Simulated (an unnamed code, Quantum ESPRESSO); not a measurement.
## AlN (F-43m): what a setting does to the phonons

Wanted: convergence of the phonon frequencies of AlN (F-43m).

Program: Quantum ESPRESSO 7.5. Level of theory: DFT LDA, scalar-relativistic, plane waves, PseudoDojo stringent norm-conserving pseudopotentials. Results are calculated unless marked as measured.

### 1. Starting point

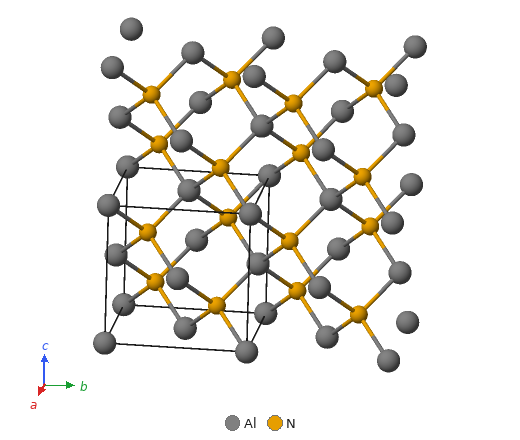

The cell as given, slightly off an axis (aluminium grey, nitrogen orange). 1×2×2 cells are drawn. This picture shows the conventional cell, with its axes. Bonds to atoms that aren't drawn are left out. Some periodic images of atoms are drawn too.

### 2. A probe with smearing

A cheap run with smearing and empty bands tells whether the crystal has a gap, which decides between fixed occupations and smearing later on.

Input file probe.in:

```
 &control
    calculation='scf',
    prefix='x',
    outdir='./tmp',
    pseudo_dir='./pseudo',
    tprnfor=.true.,
    tstress=.true.,
    verbosity='high',
 /
 &system
    ibrav=0,
    nat=2,
    ntyp=2,
    ecutwfc=84.0,
    occupations='smearing',
    smearing='gaussian',
    degauss=0.01,
 /
 &electrons
    conv_thr=1.0d-07,
    mixing_beta=0.7,
    electron_maxstep=100,
 /
ATOMIC_SPECIES
 Al     26.9815  Al.upf
 N      14.0070  N.upf
CELL_PARAMETERS angstrom
    -2.183993560    0.000000000    2.183993560
     0.000000000    2.183993560    2.183993560
    -2.183993560    2.183993560    0.000000000
ATOMIC_POSITIONS crystal
 Al     0.000000000   0.000000000   0.000000000
 N      0.750000000   0.750000000   0.750000000
K_POINTS automatic
 8 8 8 0 0 0
```

Launch:

```
$ OMP_NUM_THREADS=1 mpirun -n 2 pw.x -nk 2 -in probe.in > probe.out
```

What it wrote:

```text
[banners, grids, parts of the stress and lines that vanish by symmetry left out]
Program PWSCF v.7.5
     Message from routine setup:
     using ibrav=0 with symmetry is DISCOURAGED, use correct ibrav instead
[...]
kinetic-energy cutoff     =      84.0000  Ry
     charge density cutoff     =     336.0000  Ry
     scf convergence threshold =      1.0E-07
[...]
Exchange-correlation= SLA  PW   NOGX NOGC
                           (   1   4   0   0   0   0   0)
[...]
24 Sym. Ops. (no inversion) found
[...]
(     0          1          0      )
                  (     0          0          1      )
[...]
(  0.0000000  1.0000000  0.0000000 )
                  ( -0.0000000 -0.0000000  1.0000000 )
[...]
(     1          0         -1      )
                  (     0          0         -1      )
[...]
(  0.0000000  1.0000000  0.0000000 )
[...]
(    -1          0          1      )
                  (    -1          0          0      )
[...]
( -0.0000000 -0.0000000  1.0000000 )
                  (  0.0000000 -1.0000000 -0.0000000 )
[...]
number of k points=    29  Gaussian smearing, width (Ry)=  0.0100
[...]
End of self-consistent calculation
[...]
the Fermi energy is     9.0377 ev
!    total energy              =     -25.68364345 Ry
[...]
convergence has been achieved in   8 iterations
[...]
atom    1 type  1   force =     0.00000000   -0.00000000    0.00000000
     atom    2 type  2   force =    -0.00000000    0.00000000   -0.00000000
[...]
Total force =     0.000000     Total SCF correction =     0.000000
[...]
total   stress  (Ry/bohr**3)                   (kbar)     P=      -47.95
[...]
XML data file, charge density, pseudopotentials, collected wavefunctions

   JOB DONE.
```

It took 3 s on 2 MPI ranks of AMD EPYC 9R14 (Zen 4), shared host; 5.6 s of CPU time.

Read from the output:

```yaml
volume_per_atom: 10.42 Å³
pressure: -4.795 GPa
gap_on_the_k_mesh: 3.260 eV
```

A gap of 3.3 eV opens on this mesh, so the crystal is taken as an insulator; the start stands at -4.8 GPa.

### 3. Relaxation

The relaxation runs at a cutoff a fifth above that of the response, since stress converges more slowly with the basis than frequencies do. Forces and stress are brought to rest with tight thresholds.

Input file relax.in:

```
 &control
    calculation='vc-relax',
    prefix='x',
    outdir='./tmp',
    pseudo_dir='./pseudo',
    tprnfor=.true.,
    tstress=.true.,
    forc_conv_thr=2.0d-05,
    etot_conv_thr=1.0d-07,
    nstep=40,
 /
 &system
    ibrav=0,
    nat=2,
    ntyp=2,
    ecutwfc=101,
    occupations='fixed',
    nbnd=6,
 /
 &electrons
    conv_thr=1.0d-11,
    mixing_beta=0.7,
    electron_maxstep=100,
 /
 &ions
 /
 &cell
    press_conv_thr=0.2,
 /
ATOMIC_SPECIES
 Al     26.9815  Al.upf
 N      14.0070  N.upf
CELL_PARAMETERS angstrom
    -2.183993560    0.000000000    2.183993560
     0.000000000    2.183993560    2.183993560
    -2.183993560    2.183993560    0.000000000
ATOMIC_POSITIONS crystal
 Al     0.000000000   0.000000000   0.000000000
 N      0.750000000   0.750000000   0.750000000
K_POINTS automatic
 8 8 8 0 0 0
```

Launch:

```
$ OMP_NUM_THREADS=1 mpirun -n 2 pw.x -nk 2 -in relax.in > relax.out
```

What it wrote:

```text
[banners, grids, parts of the stress and lines that vanish by symmetry left out]
[banner, memory and clock lines left out]
Program PWSCF v.7.5

[...]
kinetic-energy cutoff     =     101.0000  Ry
     charge density cutoff     =     404.0000  Ry
     scf convergence threshold =      1.0E-11
[...]
energy convergence thresh.=      1.0E-07
     force convergence thresh. =      2.0E-05
     press convergence thresh. =      2.0E-01
     Exchange-correlation= SLA  PW   NOGX NOGC
                           (   1   4   0   0   0   0   0)
[...]
24 Sym. Ops. (no inversion) found
[...]
number of k points=    29
[...]
End of self-consistent calculation
[...]
highest occupied, lowest unoccupied level (ev):     6.6468    9.9053
!    total energy              =     -25.68367886 Ry
[...]
convergence has been achieved in  13 iterations
[...]
atom    1 type  1   force =     0.00000000    0.00000000    0.00000000
     atom    2 type  2   force =     0.00000000    0.00000000    0.00000000
     Total force =     0.000000     Total SCF correction =     0.000000
[...]
total   stress  (Ry/bohr**3)                   (kbar)     P=      -48.35
[...]
number of bfgs steps    =   0
[...]
CELL_PARAMETERS (angstrom)
[...]
ATOMIC_POSITIONS (crystal)
Al               0.0000000000        0.0000000000       -0.0000000000
N                0.7500000000        0.7500000000        0.7500000000
[...]
New effective cutoffs (rho, wfc):  409.99  102.67
[...]
End of self-consistent calculation
[...]
highest occupied, lowest unoccupied level (ev):     6.9046   10.1754
!    total energy              =     -25.68424014 Ry
[...]
convergence has been achieved in   9 iterations
[...]
atom    1 type  1   force =     0.00000000    0.00000000    0.00000000
     atom    2 type  2   force =     0.00000000    0.00000000    0.00000000
     Total force =     0.000000     Total SCF correction =     0.000000
[...]
total   stress  (Ry/bohr**3)                   (kbar)     P=        1.33
[...]
number of bfgs steps    =   1
[...]
CELL_PARAMETERS (angstrom)
[...]
ATOMIC_POSITIONS (crystal)
Al               0.0000000000        0.0000000000       -0.0000000000
N                0.7500000000        0.7500000000        0.7500000000
[...]
New effective cutoffs (rho, wfc):  409.81  102.63
[...]
End of self-consistent calculation
[...]
highest occupied, lowest unoccupied level (ev):     6.8977   10.1682
!    total energy              =     -25.68424053 Ry
[...]
convergence has been achieved in   9 iterations
[...]
atom    1 type  1   force =     0.00000000    0.00000000    0.00000000
     atom    2 type  2   force =     0.00000000    0.00000000    0.00000000
     Total force =     0.000000     Total SCF correction =     0.000000
[...]
total   stress  (Ry/bohr**3)                   (kbar)     P=       -0.05
[...]
number of bfgs steps    =   2
[...]
small trust_radius: resetting bfgs history
[...]
CELL_PARAMETERS (angstrom)
[...]
ATOMIC_POSITIONS (crystal)
Al               0.0000000000        0.0000000000       -0.0000000000
N                0.7500000000        0.7500000000        0.7500000000
[...]
New effective cutoffs (rho, wfc):  409.82  102.63
[...]
End of self-consistent calculation
[...]
highest occupied, lowest unoccupied level (ev):     6.8980   10.1685
!    total energy              =     -25.68424053 Ry
[...]
convergence has been achieved in   6 iterations
[...]
atom    1 type  1   force =    -0.00000000   -0.00000000    0.00000000
     atom    2 type  2   force =    -0.00000000   -0.00000000   -0.00000000
     Total force =     0.000000     Total SCF correction =     0.000000
[...]
total   stress  (Ry/bohr**3)                   (kbar)     P=        0.00
[...]
bfgs converged in   4 scf cycles and   3 bfgs steps
[...]
End of BFGS Geometry Optimization
     Final enthalpy           =     -25.6842405333 Ry
     File ./tmp/x.bfgs deleted, as requested
[...]
CELL_PARAMETERS (angstrom)
[...]
ATOMIC_POSITIONS (crystal)
Al               0.0000000000        0.0000000000       -0.0000000000
N                0.7500000000        0.7500000000        0.7500000000
[...]
Final scf calculation at the relaxed structure.
[...]
kinetic-energy cutoff     =     101.0000  Ry
     charge density cutoff     =     404.0000  Ry
     scf convergence threshold =      1.0E-13
[...]
press convergence thresh. =      2.0E-01
     Exchange-correlation= SLA  PW   NOGX NOGC
                           (   1   4   0   0   0   0   0)
[...]
24 Sym. Ops. (no inversion) found
[...]
number of k points=    29
[...]
c_bands:  1 eigenvalues not converged
     c_bands:  1 eigenvalues not converged
     c_bands:  1 eigenvalues not converged
     c_bands:  1 eigenvalues not converged
     c_bands:  1 eigenvalues not converged
[...]
End of self-consistent calculation
[...]
highest occupied, lowest unoccupied level (ev):     6.8980   10.1685
!    total energy              =     -25.68423497 Ry
[...]
convergence has been achieved in  18 iterations
[...]
atom    1 type  1   force =     0.00000000    0.00000000    0.00000000
     atom    2 type  2   force =     0.00000000    0.00000000    0.00000000
     Total force =     0.000000     Total SCF correction =     0.000000
[...]
total   stress  (Ry/bohr**3)                   (kbar)     P=        0.02
[...]
XML data file, charge density, pseudopotentials, collected wavefunctions
```

Wall time 14 s (2 MPI ranks).

The steps of the relaxation:

```tsv
step	energy less that of the first step (eV)	largest force (eV/Å)	pressure (GPa)	volume (Å³)
1	0.0000	0.0000	-4.83	20.83
2	-0.0076	0.0000	0.13	20.33
3	-0.0076	0.0000	-0.01	20.34
4	-0.0076	0.0000	0.00	20.34
5	-0.0076	0.0000	0.00	20.34
```

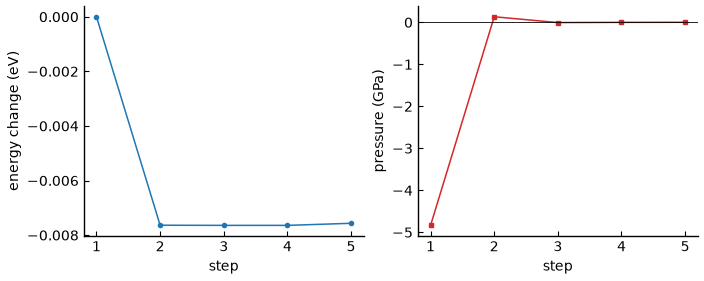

Energy and pressure along the relaxation.

```tsv
conventional cell, symmetrised	before	after	change
a (Å)	4.368	4.333	-0.8 %
b (Å)	4.368	4.333	-0.8 %
c (Å)	4.368	4.333	-0.8 %
volume (Å³/atom)	10.42	10.17	-2.4 %
```

The relaxed structure:

```
Al N
1.0
    -2.16650    0.00000    2.16650
     0.00000    2.16650    2.16650
    -2.16650    2.16650    0.00000
Al N
1 1
Direct
  0.00000 0.00000 0.00000
  0.75000 0.75000 0.75000
```

The last row of the table of steps is pw.x's closing run on a basis chosen anew for the final cell, so its energy can jump.

Read from the output:

- volume per atom: 10.17 Å³
- pressure: 0.002 GPa
- gap on the k-mesh: 3.271 eV

The volume changes by -2.4 % from the cell with which this run began.

### 4. Ground state

The response is built on this ground state, so it is converged far tighter than an energy would need. With a gap, occupations are fixed, which also allows the response to an electric field.

Input file scf.in:

```
 &control
    calculation='scf',
    prefix='x',
    outdir='./tmp',
    pseudo_dir='./pseudo',
    tprnfor=.true.,
    tstress=.true.,
 /
 &system
    ibrav=0,
    nat=2,
    ntyp=2,
    ecutwfc=84.0,
    occupations='fixed',
    nbnd=6,
 /
 &electrons
    conv_thr=1.0d-12,
    mixing_beta=0.7,
    electron_maxstep=100,
 /
ATOMIC_SPECIES
 Al     26.9815  Al.upf
 N      14.0070  N.upf
CELL_PARAMETERS angstrom
    -2.166501375    0.000000000    2.166501375
     0.000000000    2.166501375    2.166501375
    -2.166501375    2.166501375    0.000000000
ATOMIC_POSITIONS crystal
 Al     0.000000000   0.000000000   0.000000000
 N      0.750000000   0.750000000   0.750000000
K_POINTS automatic
 8 8 8 0 0 0
```

Launch:

```
$ OMP_NUM_THREADS=1 mpirun -n 2 pw.x -nk 2 -in scf.in > scf.out
```

What it wrote:

```text
[banners, grids, parts of the stress and lines that vanish by symmetry left out]
[banner, memory and clock lines left out]
Program PWSCF v.7.5

[...]
kinetic-energy cutoff     =      84.0000  Ry
     charge density cutoff     =     336.0000  Ry
     scf convergence threshold =      1.0E-12
[...]
Exchange-correlation= SLA  PW   NOGX NOGC
                           (   1   4   0   0   0   0   0)
[...]
24 Sym. Ops. (no inversion) found
[...]
number of k points=    29
[...]
End of self-consistent calculation
[...]
highest occupied, lowest unoccupied level (ev):     6.8981   10.1686
!    total energy              =     -25.68419865 Ry
[...]
convergence has been achieved in  19 iterations
[...]
atom    1 type  1   force =    -0.00000000   -0.00000000   -0.00000000
     atom    2 type  2   force =    -0.00000000   -0.00000000    0.00000000
     Total force =     0.000000     Total SCF correction =     0.000000
[...]
total   stress  (Ry/bohr**3)                   (kbar)     P=        0.12
[...]
XML data file, charge density, pseudopotentials, collected wavefunctions
```

The job ended after 4.3 s (2 MPI ranks; 8.2 s of CPU time).

This step gave:

* pressure: 0.01200 GPa
* gap on the k-mesh: 3.270 eV

The cell stands at 0.012 GPa, close enough for phonons.

(Continued in part 2 of 5.)

[Host names and launcher messages were left out of these logs when they were recorded.]

[Logs are printed without paths, hosts, clocks, repeated set-up lines and the standing remarks that a program may print on its own settings, such as how far it seeks lower states.]

[Hosts, paths, dates, database ids (printed as entryN), source tags and the programs' standing remarks are cut or masked in the printed files.]
